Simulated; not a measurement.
# Neighbours in Tl₂S, shell by shell

Tl₂S (space group P3̄m1, No. 164); a = 4.190 Å and c = 5.761 Å. The picture shows the structure after relaxing cell and atoms with PBEsol.

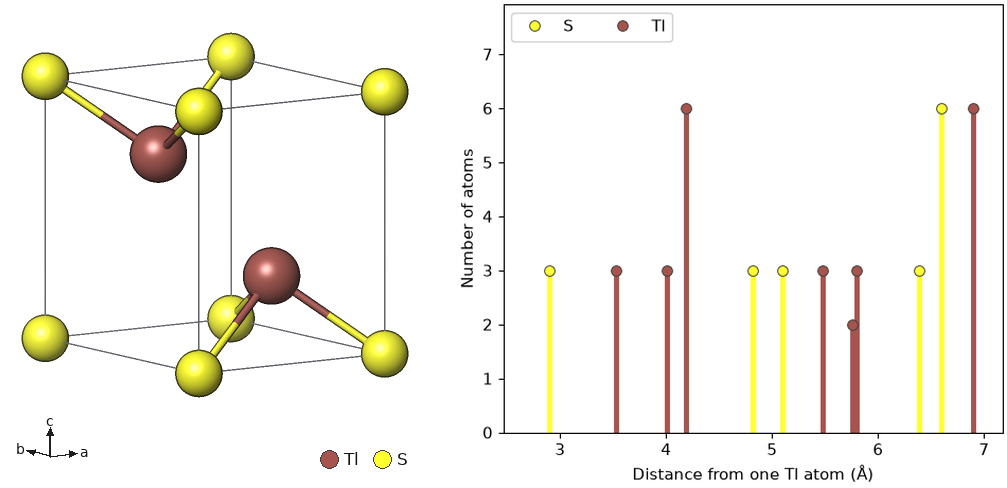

Counting outward from one Tl, the atoms come in shells: 3 S at 2.90 Å, 3 Tl at 3.53 Å, 3 Tl at 4.01 Å and 6 Tl at 4.19 Å. These are the distances at which a pair distribution function of the crystal peaks. The nearest other Tl atoms lie 3.53 Å away, 1.22 times as far as the first shell.

| distance (Å) | element | atoms |
| --- | --- | --- |
| 2.899 | S | 3 |
| 3.527 | Tl | 3 |
| 4.008 | Tl | 3 |
| 4.190 | Tl | 6 |
| 4.815 | S | 3 |
| 5.096 | S | 3 |
| 5.477 | Tl | 3 |
| 5.761 | Tl | 2 |
| 5.798 | Tl | 3 |
| 6.383 | S | 3 |
| 6.597 | S | 6 |
| 6.896 | Tl | 6 |

Measured cost: 26 s on 4 threads of Arm Neoverse V1, shared host (cell relaxation, PBEsol, Tl2S, 3 atoms, k-mesh 12×12×8, cutoff 420 eV).
